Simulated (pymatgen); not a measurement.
# What a change of the lattice constants does to the lines of KBiO₃

KBiO₃ in the cubic space group Pm3̄m; a = 4.284 Å (computed by DFT). Kinematic patterns for Cu Kα radiation (1.5418 Å), computed for this cell and for copies with all axes scaled by −1.0 % and +1.0 %.

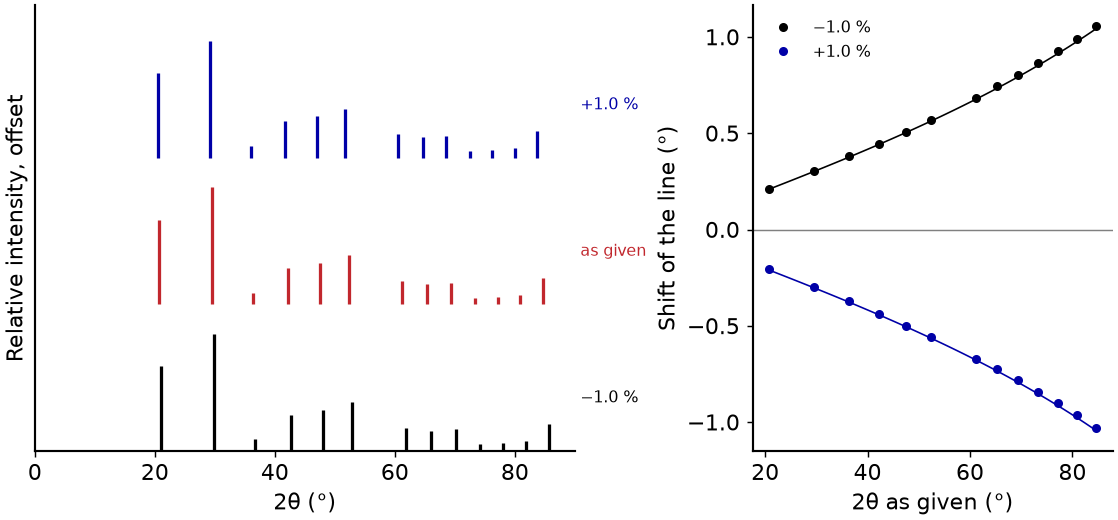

When every axis shrinks by 1.0 %, (100) at 20.73° moves by 0.21° and (321) at 84.64° by 1.06°. Differentiating Bragg's law gives Δ(2θ) = −2 tan θ · Δd/d (the curves on the right), so the same strain shifts lines at high angles most. That's why lattice constants are best taken from them. The structure is taken as given: this run doesn't tell whether it is the form that the compound takes at room conditions.

Wall times of the underlying runs (pymatgen, X-ray powder pattern, KBiO3): 3 runs, 1.2 to 1.4 s each, on 1 thread of Intel Xeon 6975P-C (Granite Rapids), shared host.
